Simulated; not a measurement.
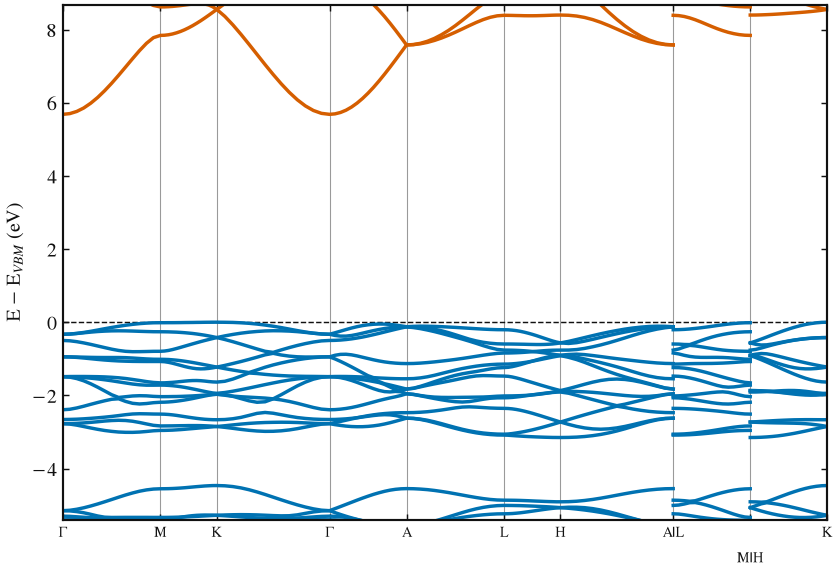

Band structure of SiO2, space group P3_121 (No. 152), 9 atoms in the cell. Method: DFT PBE, scalar-relativistic, plane waves, PAW, no spin polarisation, 6×6×4 k mesh, 420 eV cutoff. Energies are counted from the top of the valence band.

An insulator. The gap along this path is 5.68 eV and indirect, from the valence-band top at K to the conduction-band bottom at Γ; the smallest direct gap is 5.98 eV, between Γ and A. The top valence level at K is a single band, not degenerate (spin aside). The top valence band spans 0.6 eV and the lowest conduction band 2.9 eV. The direct gaps are 8.96 eV at H, 8.60 eV at L and 7.85 eV at M.

Cost: the PBE single point behind this (9 atoms in its input) took 6.9 min of wall time on one thread of AMD EPYC (Zen 3), with a peak memory of 0.61 GiB. The host was shared, and the program was a development build.
